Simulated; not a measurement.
**Single-point calculation, with input and output: C$_{3}$H$_{6}$**

System: C$_{3}$H$_{6}$.
Method: RKS PBE0-D4/def2-TZVPPD.

The input adds 1 ghost centres (basis functions without nuclei or electrons, not drawn) at the places of a partner molecule, so the energy is that in the basis of the pair. The geometry: rigid move from PBE0-D4/def2-TZVP.

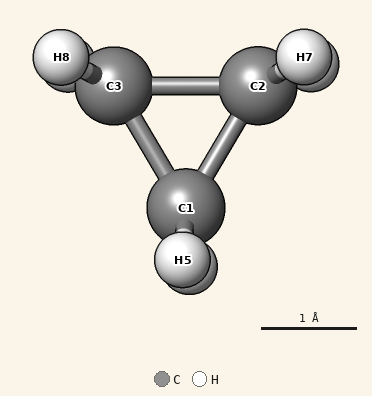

*The structure (ball-and-stick view, seen on its broad side; atoms are numbered from 1 in the order of the input).*

Input
```yaml
crystal:
  periodic: [false, false, false]
  atoms:
    - {symbol: C, position_ang: [-0.135730, -0.061380, 3.031984]}
    - {symbol: C, position_ang: [-0.335430, -0.749520, 1.722710]}
    - {symbol: C, position_ang: [0.186361, 0.674694, 1.774156]}
    - {symbol: H, position_ang: [-1.017748, 0.242008, 3.579679]}
    - {symbol: H, position_ang: [0.690677, -0.386439, 3.649518]}
    - {symbol: H, position_ang: [-1.358724, -0.918396, 1.405332]}
    - {symbol: H, position_ang: [0.355060, -1.548278, 1.474740]}
    - {symbol: H, position_ang: [1.234833, 0.853020, 1.561547]}
    - {symbol: H, position_ang: [-0.478657, 1.483791, 1.492185]}
basis:
  gaussian:
    orbitals: "def2-TZVPPD.json"
    ghost_atoms:
      - {symbol: K, position_ang: [0.154982, 0.074006, -3.551332]}
hamiltonian: {xc: pbe0, dispersion: d4}
```

Run as:
```bash
dft run in.yaml --threads 4 --pin off --events-out ev --progress --plain --max-ram 9574MiB
```

What the program printed
```
Functional definition: PBE0
  name "PBE0"
  cite "Adamo & Barone, J. Chem. Phys. 110, 6158 (1999) doi:10.1063/1.478522"
  cite "Perdew, Burke & Ernzerhof, Phys. Rev. Lett. 77, 3865 (1996) doi:10.1103/PhysRevLett.77.3865"
  parent pbe
  parameter a = 0.25
  parameter kappa = 0.804
  parameter beta = 0.06672455060314922
  exchange = (1 - a)*pbe_x(kappa = kappa, mu = beta*pi^2/3) + a*exact_x
  correlation = pbe_c(beta = beta)
1134 factors; their error is unknown
mean field evaluation 1: about -3197.7511 eV, gradient 5.7e1 eV
mean field evaluation 2: about -3192.8409 eV, gradient 7.1e1 eV
mean field evaluation 4: about -3205.3040 eV, gradient 6.3e-1 eV
mean field evaluation 8: about -3205.2837 eV, gradient 1.2e-2 eV
mean field -3205.28364067 eV, -117.7920011755 hartree, gradient 3.8e-5 eV, S^2 0.000000; 0 other end points of the search recorded, 0 dependent functions left out
reference -3205.28366983 eV, -117.7920022469 hartree; 12, 12 occupied and 237, 237 virtual orbitals, 1134 factors
Total energy: -3205.37446913 eV, -117.7953390595 hartree
```

Key numbers

| quantity | value |
| --- | --- |
| outcome | converged |
| total energy | −3205.3745 eV |
| mean-field energy | −3205.2837 eV |
| dispersion energy | −0.0908 eV |
| SCF solution under orbital rotations | stable |
| hardware | 4 threads of Intel Xeon, 31 GiB of memory available, shared host |
| wall time | 1.8 s (CPU time 6.4 s) |
| peak memory | 0.61 GiB |
